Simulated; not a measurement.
## Charge state 0 of Cs_Li in LiF (Fm-3m)

How does the lattice of LiF (Fm-3m) respond to Cs_Li at charge 0, and which states lie at the filling edge? The model is a cell of 54 host atoms with 1 Li taken out and 1 Cs put in.

Main program and level: unnamed code; plane-wave PAW DFT, PBEsol; relaxation and single points of a defect supercell.

**1. Starting point**

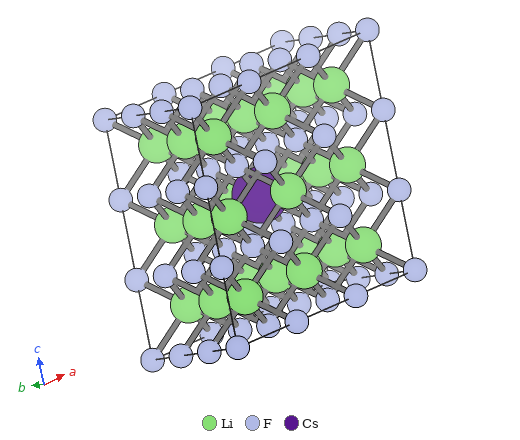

The cell as given, slightly off an axis (lithium green, fluorine light blue, caesium purple). Bonds to atoms that aren't drawn are left out. Some periodic images of atoms are drawn too.

The cell holds 54 atoms: 26 Li, 27 F and 1 Cs. Its edges and angles: a = 8.499 Å, b = 8.499 Å, c = 8.499 Å, α = 60.0°, β = 60.0°, γ = 60.0°. It derives from LiF (space group Fm-3m). Nearest the centre at fractional (0.667, 0.667, 0.333): Cs51 at 0.00 Å, F28 at 2.00 Å, F34 at 2.00 Å, F32 at 2.00 Å, F44 at 2.00 Å, F46 at 2.00 Å, F50 at 2.00 Å, Li13 at 2.83 Å.

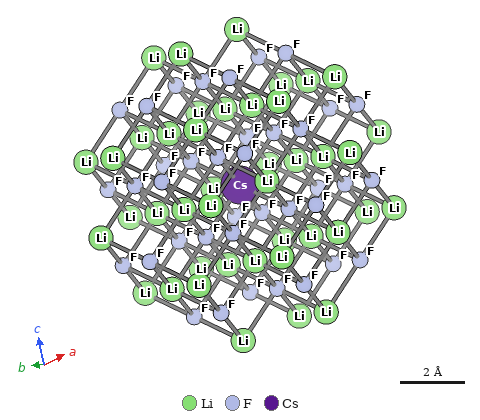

The atoms within 5 Å of the centre.

The host's dielectric constants go in as inputs: 2.09 for the electrons alone, 9.46 with the ions, from a response run on this crystal (DFPT, PBEsol) at that run's own cell.

The cell's shortest repeat is 8.5 Å.

**2. Relaxing the atoms, PBEsol**

Each atom starts 0.05 Å or so off its site in a random direction: a symmetric start keeps its symmetry, and would miss off-centre moves and Jahn–Teller distortions. Forces are taken at one point at (¼, ¼, ¼).

Contents of q0.relax/input.yaml:

```yaml
crystal:
  lattice:
    - [0.0, 6.00988155, 6.00988155]
    - [6.00988155, 0.0, 6.00988155]
    - [6.00988155, 6.00988155, 0.0]
  atoms:
    - { symbol: Li, position: [0.0, 0.0, 0.0] }
    - { symbol: F, position: [0.16666667, 0.16666667, 0.16666667] }
    - { symbol: Li, position: [0.0, 0.0, 0.33333333] }
    - { symbol: F, position: [0.16666667, 0.16666667, 0.5] }
    - { symbol: Li, position: [0.0, 0.0, 0.66666667] }
    - { symbol: F, position: [0.16666667, 0.16666667, 0.83333333] }
    - { symbol: Li, position: [0.0, 0.33333333, 0.0] }
    - { symbol: F, position: [0.16666667, 0.5, 0.16666667] }
    - { symbol: Li, position: [0.0, 0.33333333, 0.33333333] }
    - { symbol: F, position: [0.16666667, 0.5, 0.5] }
    - { symbol: Li, position: [0.0, 0.33333333, 0.66666667] }
    - { symbol: F, position: [0.16666667, 0.5, 0.83333333] }
    - { symbol: Li, position: [0.0, 0.66666667, 0.0] }
    - { symbol: F, position: [0.16666667, 0.83333333, 0.16666667] }
    - { symbol: Li, position: [0.0, 0.66666667, 0.33333333] }
    - { symbol: F, position: [0.16666667, 0.83333333, 0.5] }
    - { symbol: Li, position: [0.0, 0.66666667, 0.66666667] }
    - { symbol: F, position: [0.16666667, 0.83333333, 0.83333333] }
    - { symbol: Li, position: [0.33333333, 0.0, 0.0] }
    - { symbol: F, position: [0.5, 0.16666667, 0.16666667] }
    - { symbol: Li, position: [0.33333333, 0.0, 0.33333333] }
    - { symbol: F, position: [0.5, 0.16666667, 0.5] }
    - { symbol: Li, position: [0.33333333, 0.0, 0.66666667] }
    - { symbol: F, position: [0.5, 0.16666667, 0.83333333] }
    - { symbol: Li, position: [0.33333333, 0.33333333, 0.0] }
    - { symbol: F, position: [0.5, 0.5, 0.16666667] }
    - { symbol: Li, position: [0.33333333, 0.33333333, 0.33333333] }
    - { symbol: F, position: [0.5, 0.5, 0.5] }
    - { symbol: Li, position: [0.33333333, 0.33333333, 0.66666667] }
    - { symbol: F, position: [0.5, 0.5, 0.83333333] }
    - { symbol: Li, position: [0.33333333, 0.66666667, 0.0] }
    - { symbol: F, position: [0.5, 0.83333333, 0.16666667] }
    - { symbol: Li, position: [0.33333333, 0.66666667, 0.33333333] }
    - { symbol: F, position: [0.5, 0.83333333, 0.5] }
    - { symbol: Li, position: [0.33333333, 0.66666667, 0.66666667] }
    - { symbol: F, position: [0.5, 0.83333333, 0.83333333] }
    - { symbol: Li, position: [0.66666667, 0.0, 0.0] }
    - { symbol: F, position: [0.83333333, 0.16666667, 0.16666667] }
    - { symbol: Li, position: [0.66666667, 0.0, 0.33333333] }
    - { symbol: F, position: [0.83333333, 0.16666667, 0.5] }
    - { symbol: Li, position: [0.66666667, 0.0, 0.66666667] }
    - { symbol: F, position: [0.83333333, 0.16666667, 0.83333333] }
    - { symbol: Li, position: [0.66666667, 0.33333333, 0.0] }
    - { symbol: F, position: [0.83333333, 0.5, 0.16666667] }
    - { symbol: Li, position: [0.66666667, 0.33333333, 0.33333333] }
    - { symbol: F, position: [0.83333333, 0.5, 0.5] }
    - { symbol: Li, position: [0.66666667, 0.33333333, 0.66666667] }
    - { symbol: F, position: [0.83333333, 0.5, 0.83333333] }
    - { symbol: Li, position: [0.66666667, 0.66666667, 0.0] }
    - { symbol: F, position: [0.83333333, 0.83333333, 0.16666667] }
    - { symbol: Cs, position: [0.66666667, 0.66666667, 0.33333333] }
    - { symbol: F, position: [0.83333333, 0.83333333, 0.5] }
    - { symbol: Li, position: [0.66666667, 0.66666667, 0.66666667] }
    - { symbol: F, position: [0.83333333, 0.83333333, 0.83333333] }
  host:
    repeats: [3, 3, 3]
    atoms:
      - { symbol: Li, position: [0.0, 0.0, 0.0] }
      - { symbol: F, position: [0.5, 0.5, 0.5] }
basis:
  ecutwfc: 420
  xc_grid: 2
hamiltonian:
  xc: pbesol
  pseudopotentials: { kind: paw, paw: { folder: soft_1 }, xc_functional: pbe }
kpoints:
  mp_grid: { grid: [1, 1, 1], shift: [0.25, 0.25, 0.25] }
scf:
  occupations: { method: fixed }
  max_iter: 80
output:
  forces: true
  charged_corrections:
    epsilon: 2.09
    static_epsilon: 9.46
    defect_position: [0.666667, 0.666667, 0.333333]
relax:
  f_tol: 0.02
  max_steps: 80
  random_displacement: { amplitude: 0.05, seed: 9968 }
checkpoint:
  write: "../q0.relax.run"
  compress: false
  write_wavefunctions: true
  write_every: 100000
```

The run is started by

```console
$ dft run input.yaml --threads 4 --pin off --max-ram 7536MiB --backend cpu --events-out ev --progress --plain --runs-dir out
```

Numbers of over 12 decimals in the logs are rounded to 6 here.

The log of the run:

```text
[... repeated set-up lines and file paths are left out, and long positions are rounded to six places ...]
Engine: dft, aarch64-unknown-linux-gnu
Pseudopotentials: kind: paw
Pseudopotential: Li, paw, valence charge 3, recommended cutoff 420 eV (normal), soft_1/Li.paw
Pseudopotential: F, paw, valence charge 7, recommended cutoff 420 eV (normal), soft_1/F.paw
Pseudopotential: Cs, paw, valence charge 9, recommended cutoff 420 eV (normal), soft_1/Cs.paw
Functional definition: PBEsol
  exchange = pbesol_x
  correlation = pbesol_c
Crystal: 54 atoms, lattice volume = 434.138 Å³
Basis set: ecut = 420 eV, 8441 PW (Γ), exchange–correlation on 120×120×120 points (8 copies of the dense FFT grid, shifted against one another)
Bands: 192, of which v1, the nominal top of the filled ones, is band 138 counted from 1 (137 counted from 0)
Symmetry: 1 space group operations
k-points: 1
Non-local potential: Li, projectors of the file, l = 0: 3, l = 1: 2, l = 2: 1
Non-local potential: F, projectors of the file, l = 0: 2, l = 1: 2, l = 2: 1
Non-local potential: Cs, projectors of the file, l = 0: 3, l = 1: 2, l = 2: 2, l = 3: 2
PAW form: soft (Blöchl's): semilocal exchange-correlation on the pseudo side does not see the compensation charge
PAW frozen core: F, regenerated for the run's functional, and the local potential with it (the file was generated under x = pbe(κ = 0.804, μ = 0.219515), c = pbe(β = 0.066725))
PAW frozen core: Cs, regenerated for the run's functional, and the local potential with it (the file was generated under x = pbe(κ = 0.804, μ = 0.219515), c = pbe(β = 0.066725))
PAW one-centre angular grid: Li, 110 points (default); XC on 64 Gauss nodes
PAW one-centre angular grid: F, 110 points (default); XC on 64 Gauss nodes
PAW one-centre angular grid: Cs, 194 points (default); XC on 64 Gauss nodes
Initial density: superposition of atomic densities (chi_scale 0.1, normalization cell, long waves kept (reshape's long-wave potential 0.10 eV rms))
Initial wavefunctions: pseudopotential atomic-orbital guess
Functional: x = pbesol(κ = 0.804, μ = 0.123457), c = pbesol(β = 0.046)
SCF iter   1: F=—  HF=-32545.715242 eV  |F-HF|=—  |Δ(HF+E_count)|=         —  Δρ=7.36e-2  dr2=2.27e1  ethr=3.10e-3  ⟨swp⟩=5.0  Hψ=580  notcnv=0  defer=50
preconditioner: auto → Resta (q_TF=auto, 2.530 Å⁻¹)  ε∞=2.9  [insulator: Δε(μ)=7.378 eV  Ē_g=19.471 eV  n_scr=112 (ndim 8)  ℏωp=26.7 eV  f_vac=0.000  ε∞_Penn≈2.9]
SCF iter   2: F=—  HF=-32542.384008 eV  |F-HF|=—  |Δ(HF+E_count)|=    3.33e0  Δρ=3.63e-2  dr2=4.87e0  ethr=3.10e-3  ⟨swp⟩=3.0  Hψ=296  notcnv=0  defer=51
SCF iter   3: F=—  HF=-32542.250592 eV  |F-HF|=—  |Δ(HF+E_count)|=   1.33e-1  Δρ=1.44e-2  dr2=7.37e-1  ethr=1.77e-3  ⟨swp⟩=2.0  Hψ=294  notcnv=0  defer=52
SCF iter   4: F=—  HF=-32542.172564 eV  |F-HF|=—  |Δ(HF+E_count)|=   7.80e-2  Δρ=3.33e-3  dr2=4.51e-2  ethr=2.67e-4  ⟨swp⟩=2.0  Hψ=243  notcnv=0  defer=52
SCF iter   5: F=—  HF=-32542.179967 eV  |F-HF|=—  |Δ(HF+E_count)|=   7.40e-3  Δρ=1.03e-3  dr2=3.21e-3  ethr=1.63e-5  ⟨swp⟩=2.0  Hψ=287  notcnv=0  defer=52
SCF iter   6: F=—  HF=-32542.180341 eV  |F-HF|=—  |Δ(HF+E_count)|=   3.74e-4  Δρ=6.33e-4  dr2=9.42e-4  ethr=1.16e-6  ⟨swp⟩=2.0  Hψ=261  notcnv=0  defer=52
SCF iter   7: F=—  HF=-32542.180237 eV  |F-HF|=—  |Δ(HF+E_count)|=   1.05e-4  Δρ=2.47e-4  dr2=1.53e-4  ethr=3.41e-7  ⟨swp⟩=2.0  Hψ=258  notcnv=0  defer=52
SCF iter   8: F=-32542.180214 eV  HF=-32542.180219 eV  |F-HF|=4.95e-6  |Δ(HF+E_count)|=   1.74e-5  Δρ=5.85e-5  dr2=9.34e-6  ethr=3.62e-9  ⟨swp⟩=2.0  Hψ=593  notcnv=0
SCF 1 converged in 8 iterations: F = -32542.180214 eV  dr2 = 9.34e-6
  greatest PAW one-centre occupation: 1.000 electrons in one spin orbital (limit 2), on the Li atom at site 28 (counted from 0), in its partial waves of l = 0
relax step   1: F+E_penalty+E_count = -32542.18021422 eV  Δ(F+E_penalty+E_count) = +0.000e0 eV  max|allowed force component| = 1.115e1 eV/Å  Δτ_max = 0.0000 Å  (8 SCF iters, dr2 threshold 1.00e-5 eV, accepted)
[... the SCF cycles and remarks between the steps are left out from here to the last step ...]
relax step   2: F+E_penalty+E_count = -32550.25443271 eV  Δ(F+E_penalty+E_count) = -8.074e0 eV  max|allowed force component| = 4.406e0 eV/Å  Δτ_max = 0.1949 Å  (6 SCF iters, dr2 threshold 1.00e-4 eV, accepted)
relax step   3: F+E_penalty+E_count = -32552.97148480 eV  Δ(F+E_penalty+E_count) = -2.717e0 eV  max|allowed force component| = 3.927e-1 eV/Å  Δτ_max = 0.1871 Å  (6 SCF iters, dr2 threshold 1.00e-4 eV, accepted)
relax step   4: F+E_penalty+E_count = -32553.15655193 eV  Δ(F+E_penalty+E_count) = -1.851e-1 eV  max|allowed force component| = 1.581e-1 eV/Å  Δτ_max = 0.0933 Å  (6 SCF iters, dr2 threshold 9.64e-6 eV, accepted)
relax step   5: F+E_penalty+E_count = -32553.06345933 eV  Δ(F+E_penalty+E_count) = +9.309e-2 eV  max|allowed force component| = 2.122e-1 eV/Å  Δτ_max = 0.1339 Å  (7 SCF iters, dr2 threshold 1.56e-6 eV, rejected (line search))
SCF iter   1: F=—  HF=-32553.149912 eV  |F-HF|=—  |Δ(HF+E_count)|=         —  Δρ=1.02e-2  dr2=1.23e-1  ethr=4.41e-4  ⟨swp⟩=5.0  Hψ=403  notcnv=0  defer=52
SCF iter   2: F=—  HF=-32553.176052 eV  |F-HF|=—  |Δ(HF+E_count)|=   2.61e-2  Δρ=5.24e-3  dr2=3.81e-2  ethr=4.46e-5  ⟨swp⟩=2.0  Hψ=202  notcnv=0  defer=52
SCF iter   3: F=—  HF=-32553.188808 eV  |F-HF|=—  |Δ(HF+E_count)|=   1.28e-2  Δρ=1.04e-3  dr2=2.97e-3  ethr=1.38e-5  ⟨swp⟩=3.0  Hψ=235  notcnv=0  defer=52
SCF iter   4: F=—  HF=-32553.188149 eV  |F-HF|=—  |Δ(HF+E_count)|=   6.58e-4  Δρ=3.29e-4  dr2=2.19e-4  ethr=1.08e-6  ⟨swp⟩=2.0  Hψ=259  notcnv=0  defer=52
SCF iter   5: F=—  HF=-32553.188204 eV  |F-HF|=—  |Δ(HF+E_count)|=   5.50e-5  Δρ=6.37e-5  dr2=1.23e-5  ethr=7.95e-8  ⟨swp⟩=2.0  Hψ=237  notcnv=0  defer=45
SCF iter   6: F=—  HF=-32553.188652 eV  |F-HF|=—  |Δ(HF+E_count)|=   4.47e-4  Δρ=3.41e-5  dr2=2.88e-6  ethr=4.45e-9  ⟨swp⟩=2.0  Hψ=285  notcnv=0  defer=45
SCF iter   7: F=—  HF=-32553.188651 eV  |F-HF|=—  |Δ(HF+E_count)|=   4.58e-7  Δρ=8.50e-6  dr2=1.91e-7  ethr=1.04e-9  ⟨swp⟩=2.0  Hψ=257  notcnv=0  defer=45
SCF iter   8: F=-32553.188651 eV  HF=-32553.188651 eV  |F-HF|=2.85e-9  |Δ(HF+E_count)|=   7.33e-9  Δρ=1.53e-6  dr2=8.97e-9  ethr=3.62e-11  ⟨swp⟩=3.0  Hψ=440  notcnv=0
SCF 6 converged in 8 iterations: F = -32553.188651 eV  dr2 = 8.97e-9
relax step   6: F+E_penalty+E_count = -32553.18865129 eV  Δ(F+E_penalty+E_count) = -3.210e-2 eV  max|allowed force component| = 1.726e-2 eV/Å  Δτ_max = 0.0318 Å  (8 SCF iters, accepted)
NSCF: frozen V_eff on 1 k-points
the band table was solved once a step of the walk had ended and its energy, with any forces and stress, was formed, with the checks that follow a solve (901 applications of the Hamiltonian). They found nothing against the state; [...]
SCF converged after 8 iterations
Free energy (F): -32553.188651 eV
Harris-Foulkes:  -32553.188651 eV  (|F-HF|=2.85e-9)
Internal energy: -32553.188651 eV  (E = F + TS)
E sigma→0 (E₀):  -32553.188651 eV
Fermi energy:    3.042042 eV
--- Per-component energies (eV) ---
  E_band       = -2877.966766
  E_kinetic    = 5983.658368
  E_local      = -17341.950732  (includes V_loc(G=0)·N_el)
  E_nonlocal   = 1889.370446
  E_hartree    = 6067.364238
  E_xc         = -2497.438079
  E_vxc        = -3134.296148  (∫ρ·V_xc dr)
  E_paw        = -10923.051526  (= ΣΔE_a)
  E_vpaw       = -2409.500016  (= ΣTr[D̂ρ^β])
  E_aug_tail   = 0.026026  (compensation charges beyond the density's cutoff)
  E_ewald      = -15732.457509
  E_core_change = 1.290116  (= ΣΔE_core)
  E_smearing   = -0.000000  (= −TS)
  E_closure    = 0.000000  (closes the sum)
  Σ components = -32553.188651   (vs F -32553.188651, Δ=0.00e0)
--- Forces (eV/Å), atoms counted from 1 ---
  atom   1  Li    -0.00168391     0.00036610    -0.00287883
  atom   2  F     -0.00474007    -0.00558705    -0.00103143
  [... 25 atoms left out ...]
  atom  28  F     -0.00013472    -0.00097262     0.01725922
  [... 3 atoms left out ...]
  atom  32  F      0.00028228     0.01240341    -0.00041289
  [... 1 atom left out ...]
  atom  34  F     -0.01587116    -0.00147560    -0.00043733
  atom  35  Li     0.00363373     0.00050463    -0.00326135
  [... 8 atoms left out ...]
  atom  44  F      0.01436926    -0.00119566     0.00078604
  [... 1 atom left out ...]
  atom  46  F      0.00164426    -0.01341796     0.00131864
  atom  47  Li     0.00057714     0.00371259    -0.00391805
  [... 2 atoms left out ...]
  atom  50  F      0.00182954    -0.00056948    -0.01677237
  atom  51  Cs    -0.00143940     0.00112032     0.00022325
  [... 1 atom left out ...]
  atom  53  Li     0.00081222     0.00316549     0.00010558
  [... 1 atom left out ...]
  max |Σ_I F_I| component: 1.06e-5 eV/Å
--- Band table (eV) ---
  k-point 0: bands = ["-38.4654", "-38.4440", "-38.4410", "-38.4403", [... 184 left out ...] "18.6388", "19.1485", "19.1493", "19.2577"]
--- Relaxed structure (6 steps of the walk, 5 accepted, 0 SCFs on fresh bases) ---
  F+E_penalty+E_count = -32553.18865129 eV   max|allowed force component| = 1.726e-2 eV/Å
  atoms:
    - { symbol: Li, position: [0.009180, 0.009474, -0.009427] }
    - { symbol: F, position: [0.166454, 0.165900, 0.166942] }
    [... 25 atoms left out ...]
    - { symbol: F, position: [0.466217, 0.464044, 0.534876] }
    [... 3 atoms left out ...]
    - { symbol: F, position: [0.465331, 0.867196, 0.131562] }
    [... 1 atom left out ...]
    - { symbol: F, position: [0.464659, 0.867069, 0.535812] }
    - { symbol: Li, position: [0.321138, 0.665972, 0.678972] }
    [... 8 atoms left out ...]
    - { symbol: F, position: [0.867520, 0.464406, 0.133567] }
    [... 1 atom left out ...]
    - { symbol: F, position: [0.867747, 0.463380, 0.533976] }
    - { symbol: Li, position: [0.666635, 0.320686, 0.678339] }
    [... 2 atoms left out ...]
    - { symbol: F, position: [0.869214, 0.865950, 0.131133] }
    - { symbol: Cs, position: [0.665368, 0.667606, 0.333530] }
    [... 1 atom left out ...]
    - { symbol: Li, position: [0.665819, 0.666241, 0.678920] }
    [... 1 atom left out ...]
```

The job ended after 21 s (4 threads of Arm Neoverse V2, shared host; peak memory 0.82 GiB).

Step by step:

| step | energy less that of the first step (eV) | largest force component (eV/Å) |
| --- | --- | --- |
| 1 | 0.0000 | 11.1461 |
| 2 | -8.0742 | 4.4055 |
| 3 | -10.7913 | 0.3927 |
| 4 | -10.9763 | 0.1581 |
| 5 | -10.8832 | 0.2122 |
| 6 | -11.0084 | 0.0173 |

Relaxation step 5 was tried and not accepted.

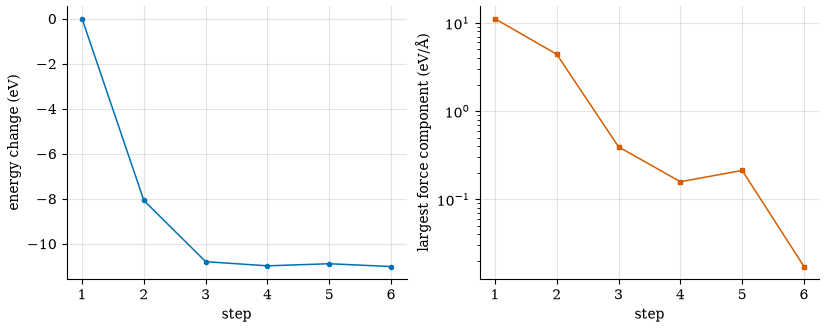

Energy and largest force along the relaxation.

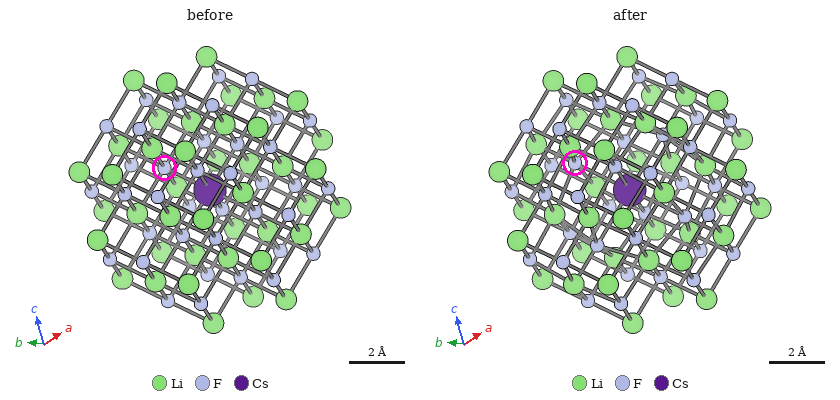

Before and after: the atoms that start within 5 Å of the centre. F34, which moves most, is ringed if it is among them.

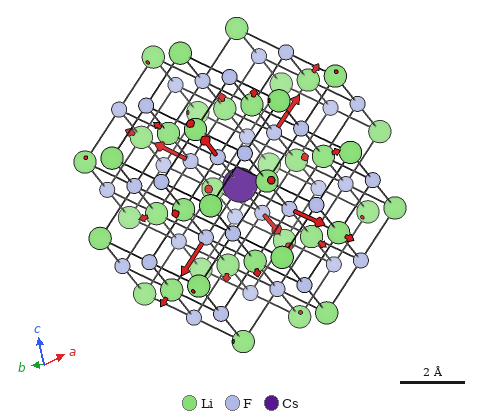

Displacements in the relaxation from the typed sites near the centre, exaggerated, the mean shift taken out; the longest in the cell stands for 0.42 Å.

The atoms that moved most (Å, from the sites as typed, ahead of the random displacement, the mean shift of all atoms taken out):

| atom | dx | dy | dz | length |
| --- | --- | --- | --- | --- |
| F34 | 0.421 | 0.003 | -0.004 | 0.421 |
| F32 | -0.004 | -0.419 | 0.001 | 0.419 |
| F50 | -0.014 | 0.003 | 0.417 | 0.418 |
| F28 | -0.003 | 0.007 | -0.413 | 0.413 |
| F46 | -0.012 | 0.412 | -0.007 | 0.412 |
| F44 | -0.409 | 0.007 | -0.003 | 0.409 |
| Li23 | 0.121 | -0.001 | 0.001 | 0.121 |
| Li19 | 0.000 | -0.119 | -0.001 | 0.119 |

The largest force component ends at 0.0173 eV/Å, within the tolerance of 0.02 eV/Å. The energy fell by 11.01 eV, counted from the randomly displaced start.

Neighbours of Cs51 at the end:

| atom | distance (Å) |
| --- | --- |
| F34 | 2.414 |
| F32 | 2.416 |
| F50 | 2.417 |
| F28 | 2.420 |
| F46 | 2.421 |
| F44 | 2.423 |
| Li21 | 2.926 |
| Li39 | 2.926 |
| Li37 | 2.929 |
| Li35 | 2.931 |
| Li53 | 2.932 |
| Li33 | 2.933 |
| Li15 | 2.935 |
| Li49 | 2.936 |
| Li13 | 2.938 |
| Li47 | 2.940 |

[end of part 1 of 2]

[Logs are printed without paths, hosts, clocks, repeated set-up lines and the standing remarks that a program may print on its own settings, such as how far it seeks lower states.]

[Hosts, paths, dates, database ids (printed as entryN), source tags and the programs' standing remarks are cut or masked in the printed files.]

[A defect's name tells the site on which it was built; relaxed atoms can leave that site.]

[For some hosts the program warned that the k-mesh of the response run may be too coarse for force constants and the static dielectric constant; such warnings are not shown here.]
